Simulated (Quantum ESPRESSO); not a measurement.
# Neighbours in HfRu, shell by shell

HfRu, cubic, space group Pm3̄m (No. 221), a = 3.203 Å. Cell and atoms were relaxed with PBEsol in Quantum ESPRESSO.

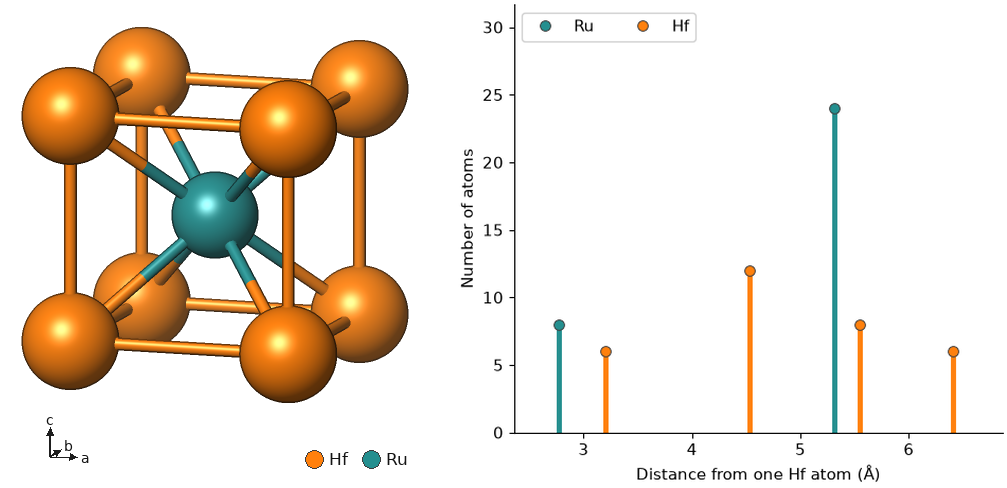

Counting outward from one Hf, the atoms come in shells: 8 Ru at 2.77 Å, 6 Hf at 3.20 Å, 12 Hf at 4.53 Å and 24 Ru at 5.31 Å. A pair distribution function has its peaks at these distances, each broadened by the atoms' motion. The nearest other Hf atoms lie 3.20 Å away, 1.15 times as far as the first shell.

| distance (Å) | element | atoms |
| --- | --- | --- |
| 2.774 | Ru | 8 |
| 3.203 | Hf | 6 |
| 4.530 | Hf | 12 |
| 5.312 | Ru | 24 |
| 5.549 | Hf | 8 |
| 6.407 | Hf | 6 |

Run time: 31 s on 4 MPI ranks of Arm Neoverse N1, shared host (Quantum ESPRESSO's pw.x, cell relaxation, PBEsol, HfRu, 2 atoms, k-mesh 10×10×10, cutoff 544.2 eV).

[This study's Quantum ESPRESSO runs used version 7.5.]
